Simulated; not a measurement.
# Neighbours in LiGa, shell by shell

LiGa (space group Fd3̄m, No. 227), a = 6.156 Å. The picture shows the structure after relaxing cell and atoms with PBEsol.

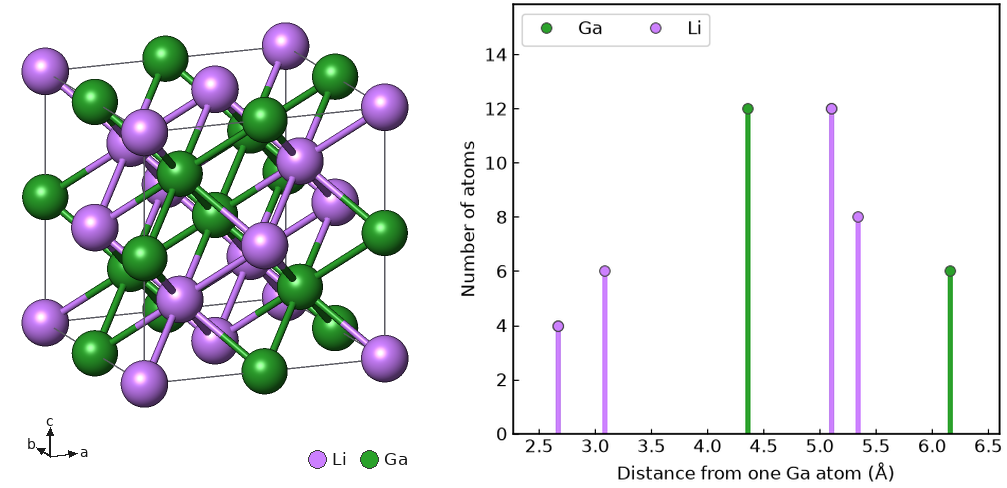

Counting outward from one Ga, the atoms come in shells: 4 Ga at 2.67 Å, 4 Li at 2.67 Å, 6 Li at 3.08 Å and 12 Ga at 4.35 Å. A pair distribution function has its peaks at these distances, each broadened by the atoms' motion. The nearest atoms are Ga themselves.

| distance (Å) | element | atoms |
| --- | --- | --- |
| 2.666 | Ga | 4 |
| 2.666 | Li | 4 |
| 3.078 | Li | 6 |
| 4.353 | Ga | 12 |
| 5.104 | Ga | 12 |
| 5.104 | Li | 12 |
| 5.331 | Li | 8 |
| 6.156 | Ga | 6 |

Whether LiGa takes this structure at room conditions isn't tested here.

Cost of the run (cell relaxation, PBEsol, LiGa, 4 atoms, k-mesh 11×11×11, cutoff 420 eV): 9.6 s of wall time on 1 thread of Arm Neoverse V1, shared host.
